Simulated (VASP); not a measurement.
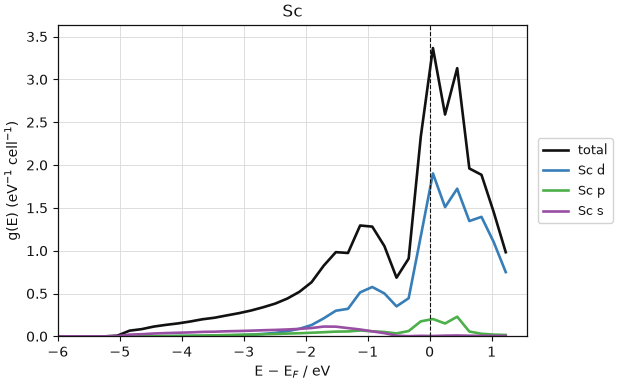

Density of states. Energies are counted from the Fermi level. The partial curves are projected inside the PAW spheres; the rest of the total lies in parts that aren't drawn and between the spheres.

Structure: Sc, space group I4/mmm, 1 atom in the primitive cell; a = 3.834 Å, c = 3.435 Å (tetragonal axes).

Level of theory: optB88-vdW, VASP PAW PBE potentials, release 64 (Sc_sv), no spin polarisation, no spin-orbit coupling, 10×10×10 k mesh in the self-consistent step, 520 eV cutoff, tetrahedron occupations; code VASP.

Metal or insulator, and how many states lie at the Fermi level?

It is a metal. The density of states is about 3 per eV and cell at the Fermi level (mean within 0.1 eV) and changes fast nearby: within 0.3 eV it runs from 1.2 to 3.4 per eV and cell.

What carries the states at the Fermi level?

By projected weight, the states within 0.3 eV of the Fermi level are Sc d (89 %).

Where is the tallest peak in the window, and which states make it?

The tallest peak in the window is at 0.1 eV; by projected weight it is Sc d (89 %).

The density of states comes from the program's own step for it, whose mesh and broadening can differ from those of the self-consistent step. The PAW data sets were made with another functional. With so many states at the Fermi level a magnetic or distorted state may lie lower. This isn't the form of Sc at room conditions, which is hcp.

Cost: the VASP run behind this took 29 s of wall time on one MPI rank of Intel Xeon 6975P-C (Granite Rapids). The host was shared with other jobs, which can slow a run.
